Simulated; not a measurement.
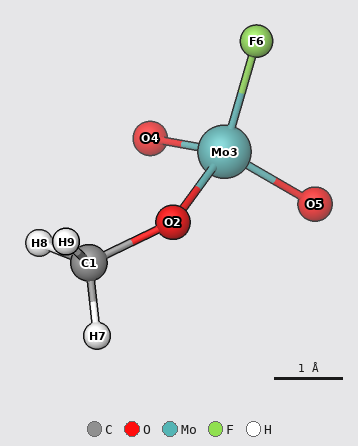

**Figure 1.** The input geometry (ball-and-stick view, seen at a tilt; atoms are numbered from 1 in the order of the input). Sticks mark near contacts. Bond lengths as drawn: C–H 1.09 Å, C–O 1.41 Å, F–Mo 1.85 Å and Mo–O 1.67 to 1.84 Å.

## Molecular dynamics, with input and output: CH₃FMoO₃ (part 1 of 3)

- system: CH₃FMoO₃, SMILES C[O][Mo](=[O])(=[O])[F]
- method: RKS revPBE-d4/def2-SVP

The geometry comes from this level: PBE0-D4/def2-TZVP. Figures and captions count atoms from 1; the log counts them from 0 in places.

### The input
```yaml
crystal:
  periodic: [false, false, false]
  atoms:
    - {symbol: C, position_ang: [0.197343, -1.219133, 0.964440]}
    - {symbol: O, position_ang: [0.471039, 0.075838, 0.477712]}
    - {symbol: Mo, position_ang: [-0.099461, 1.167511, -0.884530]}
    - {symbol: O, position_ang: [-1.179279, 0.314335, -1.835442]}
    - {symbol: O, position_ang: [1.207518, 1.592027, -1.839788]}
    - {symbol: F, position_ang: [-0.907887, 2.679807, -0.194229]}
    - {symbol: H, position_ang: [1.091405, -1.836130, 0.852773]}
    - {symbol: H, position_ang: [-0.633054, -1.674809, 0.418659]}
    - {symbol: H, position_ang: [-0.059224, -1.145748, 2.023402]}
basis:
  gaussian: {orbitals: def2-SVP}
hamiltonian: {xc: {name: revPBE}, dispersion: d4}
md: {timestep: 1 fs, n_steps: 50, ensemble: nvt_langevin, temperature: 1000, initial_velocities: maxwell_boltzmann, friction: 0.01, seed: 543}
```

Launch command:
```bash
dft run in.yaml --threads 4 --pin off --events-out ev --progress --plain --max-ram 10444MiB
```

### What the program printed
```
Functional definition: revPBE
  name "revPBE"
  cite "Zhang & Yang, Phys. Rev. Lett. 80, 890 (1998) doi:10.1103/PhysRevLett.80.890"
  cite "Perdew, Burke & Ernzerhof, Phys. Rev. Lett. 77, 3865 (1996) doi:10.1103/PhysRevLett.77.3865"
  parameter kappa = 1.245
  parameter beta = 0.06672455060314922
  exchange = pbe_x(kappa = kappa, mu = beta*pi^2/3)
  correlation = pbe_c(beta = beta)
1212 factors; their error is unknown
mean field evaluation 1: about -11775.4818 eV, gradient 1.1e2 eV
mean field evaluation 2: about -11452.1428 eV, gradient 3.4e2 eV
mean field evaluation 4: about -11792.3701 eV, gradient 4.1e1 eV
mean field evaluation 8: about -11795.6579 eV, gradient 3.2e0 eV
mean field evaluation 16: about -11795.6332 eV, gradient 1.2e-2 eV
mean field -11795.63320072 eV, -433.4815247592 hartree, gradient 4.6e-5 eV, S^2 0.000000; 0 other end points of the search recorded, 0 dependent functions left out
the calculation of the forces begins
reference -11795.63328649 eV, -433.4815279110 hartree; 28, 28 occupied and 88, 88 virtual orbitals, 1212 factors
md step     0: t =     0.00 fs  T =   888.9 K  F+E_penalty+E_count = -11796.23607425 eV  E_kin = 1.034080 eV  (34 SCF iters)
these checks for a lower state are left out or cut short: starts, cluster_reference, orbital_swaps, neighbouring_geometries, increment
1212 factors; their error is unknown
mean field -11795.61541762 eV, -433.4808712421 hartree, gradient 2.1e-5 eV, S^2 0.000000; 0 other end points of the search recorded, 0 dependent functions left out
the calculation of the forces begins
reference -11795.61550335 eV, -433.4808743928 hartree; 28, 28 occupied and 88, 88 virtual orbitals, 1212 factors
md step     1: t =     1.00 fs  T =   836.7 K  F+E_penalty+E_count = -11796.21774251 eV  E_kin = 0.973344 eV  (35 SCF iters, 11 dispersion substeps)
[... from here on the SCF iterations and repeated set-up lines of each step are left out, up to the last step ...]
md step     2: t =     2.00 fs  T =   826.2 K  F+E_penalty+E_count = -11796.16615789 eV  E_kin = 0.961158 eV  (35 SCF iters, 11 dispersion substeps)
md step     3: t =     3.00 fs  T =   794.6 K  F+E_penalty+E_count = -11796.08920005 eV  E_kin = 0.924431 eV  (36 SCF iters, 11 dispersion substeps)
md step     4: t =     4.00 fs  T =   737.0 K  F+E_penalty+E_count = -11796.00806792 eV  E_kin = 0.857358 eV  (36 SCF iters, 11 dispersion substeps)
md step     5: t =     5.00 fs  T =   699.0 K  F+E_penalty+E_count = -11795.95196603 eV  E_kin = 0.813149 eV  (36 SCF iters, 11 dispersion substeps)
md step     6: t =     6.00 fs  T =   669.4 K  F+E_penalty+E_count = -11795.94053777 eV  E_kin = 0.778726 eV  (36 SCF iters, 11 dispersion substeps)
md step     7: t =     7.00 fs  T =   708.3 K  F+E_penalty+E_count = -11795.97531431 eV  E_kin = 0.824012 eV  (35 SCF iters, 11 dispersion substeps)
md step     8: t =     8.00 fs  T =   818.2 K  F+E_penalty+E_count = -11796.03588076 eV  E_kin = 0.951835 eV  (36 SCF iters, 11 dispersion substeps)
md step     9: t =     9.00 fs  T =   897.1 K  F+E_penalty+E_count = -11796.09859725 eV  E_kin = 1.043659 eV  (34 SCF iters, 11 dispersion substeps)
md step    10: t =    10.00 fs  T =   843.4 K  F+E_penalty+E_count = -11796.14256052 eV  E_kin = 0.981187 eV  (36 SCF iters, 11 dispersion substeps)
md step    11: t =    11.00 fs  T =   833.9 K  F+E_penalty+E_count = -11796.15311332 eV  E_kin = 0.970079 eV  (35 SCF iters, 11 dispersion substeps)
md step    12: t =    12.00 fs  T =   782.7 K  F+E_penalty+E_count = -11796.14075012 eV  E_kin = 0.910580 eV  (35 SCF iters, 11 dispersion substeps)
md step    13: t =    13.00 fs  T =   805.6 K  F+E_penalty+E_count = -11796.11925153 eV  E_kin = 0.937168 eV  (36 SCF iters, 11 dispersion substeps)
md step    14: t =    14.00 fs  T =   799.3 K  F+E_penalty+E_count = -11796.08862876 eV  E_kin = 0.929826 eV  (35 SCF iters, 11 dispersion substeps)
md step    15: t =    15.00 fs  T =   774.8 K  F+E_penalty+E_count = -11796.04385496 eV  E_kin = 0.901369 eV  (35 SCF iters, 11 dispersion substeps)
md step    16: t =    16.00 fs  T =   771.7 K  F+E_penalty+E_count = -11795.98493049 eV  E_kin = 0.897752 eV  (36 SCF iters, 11 dispersion substeps)
md step    17: t =    17.00 fs  T =   693.1 K  F+E_penalty+E_count = -11795.92020955 eV  E_kin = 0.806287 eV  (36 SCF iters, 11 dispersion substeps)
md step    18: t =    18.00 fs  T =   584.6 K  F+E_penalty+E_count = -11795.87248466 eV  E_kin = 0.680138 eV  (36 SCF iters, 11 dispersion substeps)
md step    19: t =    19.00 fs  T =   554.7 K  F+E_penalty+E_count = -11795.84989742 eV  E_kin = 0.645291 eV  (37 SCF iters, 11 dispersion substeps)
md step    20: t =    20.00 fs  T =   544.0 K  F+E_penalty+E_count = -11795.84304279 eV  E_kin = 0.632914 eV  (38 SCF iters, 11 dispersion substeps)
md step    21: t =    21.00 fs  T =   547.7 K  F+E_penalty+E_count = -11795.85022440 eV  E_kin = 0.637170 eV  (38 SCF iters, 11 dispersion substeps)
md step    22: t =    22.00 fs  T =   552.4 K  F+E_penalty+E_count = -11795.85196340 eV  E_kin = 0.642670 eV  (37 SCF iters, 11 dispersion substeps)
md step    23: t =    23.00 fs  T =   524.9 K  F+E_penalty+E_count = -11795.83985858 eV  E_kin = 0.610634 eV  (37 SCF iters, 11 dispersion substeps)
md step    24: t =    24.00 fs  T =   547.5 K  F+E_penalty+E_count = -11795.83870383 eV  E_kin = 0.636890 eV  (36 SCF iters, 11 dispersion substeps)
md step    25: t =    25.00 fs  T =   540.7 K  F+E_penalty+E_count = -11795.84158913 eV  E_kin = 0.629019 eV  (37 SCF iters, 11 dispersion substeps)
md step    26: t =    26.00 fs  T =   532.9 K  F+E_penalty+E_count = -11795.83303342 eV  E_kin = 0.619915 eV  (36 SCF iters, 11 dispersion substeps)
md step    27: t =    27.00 fs  T =   489.8 K  F+E_penalty+E_count = -11795.82880985 eV  E_kin = 0.569852 eV  (37 SCF iters, 11 dispersion substeps)
md step    28: t =    28.00 fs  T =   529.5 K  F+E_penalty+E_count = -11795.84457075 eV  E_kin = 0.616006 eV  (36 SCF iters, 11 dispersion substeps)
md step    29: t =    29.00 fs  T =   505.4 K  F+E_penalty+E_count = -11795.86871492 eV  E_kin = 0.587954 eV  (35 SCF iters, 11 dispersion substeps)
md step    30: t =    30.00 fs  T =   547.6 K  F+E_penalty+E_count = -11795.89035716 eV  E_kin = 0.637017 eV  (35 SCF iters, 11 dispersion substeps)
md step    31: t =    31.00 fs  T =   642.5 K  F+E_penalty+E_count = -11795.90448934 eV  E_kin = 0.747420 eV  (35 SCF iters, 11 dispersion substeps)
md step    32: t =    32.00 fs  T =   594.6 K  F+E_penalty+E_count = -11795.90381139 eV  E_kin = 0.691766 eV  (35 SCF iters, 11 dispersion substeps)
md step    33: t =    33.00 fs  T =   560.2 K  F+E_penalty+E_count = -11795.89705836 eV  E_kin = 0.651718 eV  (35 SCF iters, 11 dispersion substeps)
md step    34: t =    34.00 fs  T =   598.2 K  F+E_penalty+E_count = -11795.90974548 eV  E_kin = 0.695913 eV  (37 SCF iters, 11 dispersion substeps)
md step    35: t =    35.00 fs  T =   568.7 K  F+E_penalty+E_count = -11795.92650277 eV  E_kin = 0.661649 eV  (35 SCF iters, 11 dispersion substeps)
md step    36: t =    36.00 fs  T =   582.1 K  F+E_penalty+E_count = -11795.91610064 eV  E_kin = 0.677170 eV  (37 SCF iters, 11 dispersion substeps)
md step    37: t =    37.00 fs  T =   648.1 K  F+E_penalty+E_count = -11795.88330361 eV  E_kin = 0.753926 eV  (35 SCF iters, 11 dispersion substeps)
md step    38: t =    38.00 fs  T =   691.7 K  F+E_penalty+E_count = -11795.86256170 eV  E_kin = 0.804678 eV  (36 SCF iters, 11 dispersion substeps)
md step    39: t =    39.00 fs  T =   640.9 K  F+E_penalty+E_count = -11795.87594791 eV  E_kin = 0.745636 eV  (36 SCF iters, 11 dispersion substeps)
md step    40: t =    40.00 fs  T =   732.9 K  F+E_penalty+E_count = -11795.90203900 eV  E_kin = 0.852556 eV  (36 SCF iters, 11 dispersion substeps)
md step    41: t =    41.00 fs  T =   679.7 K  F+E_penalty+E_count = -11795.89686187 eV  E_kin = 0.790683 eV  (36 SCF iters, 11 dispersion substeps)
md step    42: t =    42.00 fs  T =   685.9 K  F+E_penalty+E_count = -11795.85660159 eV  E_kin = 0.797968 eV  (36 SCF iters, 11 dispersion substeps)
md step    43: t =    43.00 fs  T =   675.7 K  F+E_penalty+E_count = -11795.82054304 eV  E_kin = 0.786082 eV  (37 SCF iters, 11 dispersion substeps)
md step    44: t =    44.00 fs  T =   666.4 K  F+E_penalty+E_count = -11795.82091333 eV  E_kin = 0.775214 eV  (36 SCF iters, 11 dispersion substeps)
md step    45: t =    45.00 fs  T =   667.6 K  F+E_penalty+E_count = -11795.84281283 eV  E_kin = 0.776621 eV  (36 SCF iters, 11 dispersion substeps)
md step    46: t =    46.00 fs  T =   726.3 K  F+E_penalty+E_count = -11795.84015691 eV  E_kin = 0.844879 eV  (36 SCF iters, 11 dispersion substeps)
md step    47: t =    47.00 fs  T =   721.1 K  F+E_penalty+E_count = -11795.79384959 eV  E_kin = 0.838877 eV  (37 SCF iters, 11 dispersion substeps)
md step    48: t =    48.00 fs  T =   609.7 K  F+E_penalty+E_count = -11795.73843261 eV  E_kin = 0.709256 eV  (36 SCF iters, 11 dispersion substeps)
md step    49: t =    49.00 fs  T =   645.7 K  F+E_penalty+E_count = -11795.70667227 eV  E_kin = 0.751129 eV  (36 SCF iters, 11 dispersion substeps)
these checks for a lower state are left out or cut short: starts, cluster_reference, orbital_swaps, neighbouring_geometries, increment
1212 factors; their error is unknown
mean field -11795.06188996 eV, -433.4605294760 hartree, gradient 1.0e-5 eV, S^2 0.000000; 0 other end points of the search recorded, 0 dependent functions left out
the calculation of the forces begins
reference -11795.06197430 eV, -433.4605325754 hartree; 28, 28 occupied and 88, 88 virtual orbitals, 1212 factors
1212 factors; their error is unknown
mean field evaluation 448: about -11795.0619 eV, gradient 3.7e-4 eV
mean field -11795.06188996 eV, -433.4605294760 hartree, gradient 1.3e-5 eV, S^2 0.000000; 1 other end points of the search recorded, 0 dependent functions left out
the calculation of the forces begins
reference -11795.06197430 eV, -433.4605325754 hartree; 28, 28 occupied and 88, 88 virtual orbitals, 1212 factors
md step    50: t =    50.00 fs  T =   663.1 K  F+E_penalty+E_count = -11795.69353772 eV  E_kin = 0.771359 eV  (37 SCF iters, 11 dispersion substeps)
```

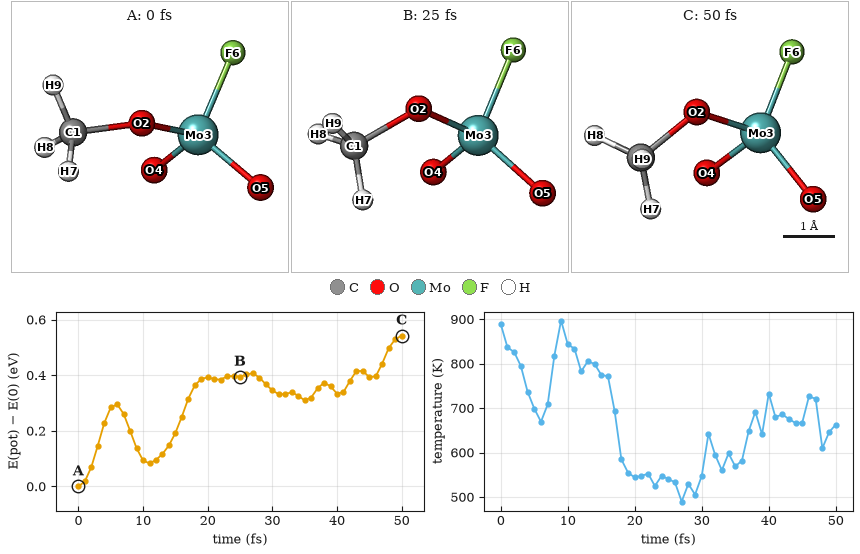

**Figure 2.** Frames of the molecular dynamics (ball-and-stick, seen at a tilt) above the curves, on which the letters mark them. The trajectory kept here has 51 frames over 50 fs. The temperature starts at 889 K, ranges from 490 to 897 K and averages 621 K over the second half. The potential energy ends 0.543 eV above its first value. After an unweighted best fit of the last frame on the first, the root-mean-square displacement is 0.65 Å, and H7 has moved furthest (1.07 Å).

```
Total energy: -11795.69362205 eV, -433.4837452022 hartree
Atom 0 at     0.123994    -1.378638     0.237948 Å, force     2.181612     0.603267     1.451259 eV/Å
Atom 1 at     0.167362     0.058225     0.494709 Å, force     0.295366    -0.732457    -0.048822 eV/Å
Atom 2 at    -0.025736     1.288166    -0.867037 Å, force     1.199943    -2.988031    -2.665657 eV/Å
Atom 3 at    -1.140858     0.379394    -1.775874 Å, force    -0.511059     0.751301    -0.060381 eV/Å
Atom 4 at     1.319610     1.330528    -1.967043 Å, force    -0.645548     0.508391     1.323533 eV/Å
Atom 5 at    -0.653148     2.754807    -0.036597 Å, force    -0.789923     2.362369     0.764435 eV/Å
Atom 6 at     0.293009    -1.609222    -0.820773 Å, force    -0.196257    -0.063277    -0.334286 eV/Å
Atom 7 at    -0.820270    -1.770315     0.626598 Å, force    -0.325921    -0.273853     0.115685 eV/Å
Atom 8 at     1.045714    -1.747566     0.823558 Å, force    -1.208212    -0.167708    -0.545765 eV/Å
Dipole moment:    -0.017300    -0.322902     0.398211 e Å
```

### Trajectory as extended XYZ (Å, eV, eV/Å), 51 frames, from step=0 to step=50
```
9
Properties=species:S:1:pos:R:3:forces:R:3 step=0 time_fs=0.0 energy=-11796.23607 temperature=888.9
C     0.1973   -1.2191    0.9644    0.0699   0.2168  -0.0725
O     0.4710    0.0758    0.4777    0.2906  -0.0774   0.3754
Mo   -0.0995    1.1675   -0.8845   -0.1633   0.4217   0.9120
O    -1.1793    0.3143   -1.8354   -0.9496  -0.7967  -0.8717
O     1.2075    1.5920   -1.8398    1.1862   0.3589  -0.8936
F    -0.9079    2.6798   -0.1942   -0.3106   0.5847   0.2536
H     1.0914   -1.8361    0.8528    0.4791  -0.3983  -0.0279
H    -0.6331   -1.6748    0.4187   -0.4583  -0.2905  -0.2720
H    -0.0592   -1.1457    2.0234   -0.1440  -0.0192   0.5968
9
Properties=species:S:1:pos:R:3:forces:R:3 step=1 time_fs=1.0 energy=-11796.21774 temperature=836.7
C     0.2035   -1.2143    0.9504   -0.4305  -0.3715   0.4155
O     0.4658    0.0718    0.4869    0.2157   0.4796   0.1952
Mo   -0.0982    1.1681   -0.8835   -0.6975  -0.0177   0.8836
O    -1.1870    0.3168   -1.8417   -0.6166  -0.5323  -0.5741
O     1.2016    1.5917   -1.8390    1.4239   0.4199  -1.0357
F    -0.9001    2.6794   -0.1894   -0.3229   0.6233   0.2634
H     1.0790   -1.8301    0.7776    0.7419  -0.5893   0.0590
H    -0.6410   -1.6825    0.4342   -0.4825  -0.1546  -0.4022
H    -0.0567   -1.2085    2.0261    0.1685   0.1426   0.1953
9
Properties=species:S:1:pos:R:3:forces:R:3 step=2 time_fs=2.0 energy=-11796.16616 temperature=826.2
C     0.2081   -1.2102    0.9380   -0.8344  -1.2094   0.8336
O     0.4608    0.0680    0.4960    0.1667   1.0109   0.0578
Mo   -0.0967    1.1692   -0.8821   -1.2000  -0.4557   0.7973
O    -1.1939    0.3188   -1.8485   -0.2743  -0.2605  -0.2598
O     1.1967    1.5914   -1.8385    1.6233   0.4714  -1.1481
F    -0.8914    2.6791   -0.1837   -0.3404   0.6694   0.2760
H     1.0676   -1.8306    0.7049    0.7519  -0.6092   0.1597
H    -0.6556   -1.6870    0.4471   -0.3753   0.0334  -0.4376
H    -0.0555   -1.2716    2.0310    0.4825   0.3499  -0.2788
9
Properties=species:S:1:pos:R:3:forces:R:3 step=3 time_fs=3.0 energy=-11796.08920 temperature=794.6
C     0.2113   -1.2072    0.9262   -1.0431  -2.2878   1.0028
O     0.4554    0.0648    0.5041    0.1509   1.4638  -0.0244
Mo   -0.0948    1.1708   -0.8806   -1.7039  -0.8590   0.7006
O    -1.2001    0.3202   -1.8551    0.0583   0.0034   0.0484
O     1.1926    1.5912   -1.8380    1.8204   0.5227  -1.2614
F    -0.8819    2.6800   -0.1774   -0.3532   0.7045   0.2831
H     1.0596   -1.8391    0.6330    0.4653  -0.4015   0.3255
H    -0.6759   -1.6902    0.4546   -0.1287   0.2705  -0.3654
H    -0.0490   -1.3333    2.0351    0.7341   0.5835  -0.7093
9
Properties=species:S:1:pos:R:3:forces:R:3 step=4 time_fs=4.0 energy=-11796.00807 temperature=737.0
C     0.2141   -1.2068    0.9153   -1.0517  -3.3396   0.7715
O     0.4489    0.0629    0.5112    0.1587   1.7724  -0.0383
Mo   -0.0929    1.1723   -0.8794   -2.1108  -1.1427   0.5826
O    -1.2064    0.3228   -1.8612    0.3406   0.2198   0.3097
O     1.1897    1.5916   -1.8383    1.9491   0.5496  -1.3284
F    -0.8727    2.6814   -0.1710   -0.3549   0.7172   0.2817
H     1.0574   -1.8513    0.5624    0.0027  -0.0614   0.5480
H    -0.7006   -1.6906    0.4582    0.2060   0.4929  -0.2299
H    -0.0301   -1.3908    2.0309    0.8603   0.7919  -0.8968
9
Properties=species:S:1:pos:R:3:forces:R:3 step=5 time_fs=5.0 energy=-11795.95197 temperature=699.0
C     0.2157   -1.2100    0.9052   -0.8716  -4.0109   0.2298
O     0.4421    0.0630    0.5190    0.1799   1.8793  -0.0095
Mo   -0.0908    1.1731   -0.8781   -2.4378  -1.3481   0.4386
O    -1.2132    0.3262   -1.8666    0.5978   0.4046   0.5448
O     1.1881    1.5925   -1.8393    2.0133   0.5542  -1.3514
F    -0.8639    2.6826   -0.1647   -0.3498   0.7174   0.2755
H     1.0578   -1.8655    0.4978   -0.4614   0.2885   0.7700
H    -0.7247   -1.6849    0.4592    0.4758   0.6107  -0.1091
H     0.0019   -1.4381    2.0154    0.8537   0.9042  -0.7887
```

Time and hardware: the run behind this (9 atoms in its input) took 75 s (wall time) on 4 threads of Arm Neoverse V1. The host was shared, and the program was a development build.
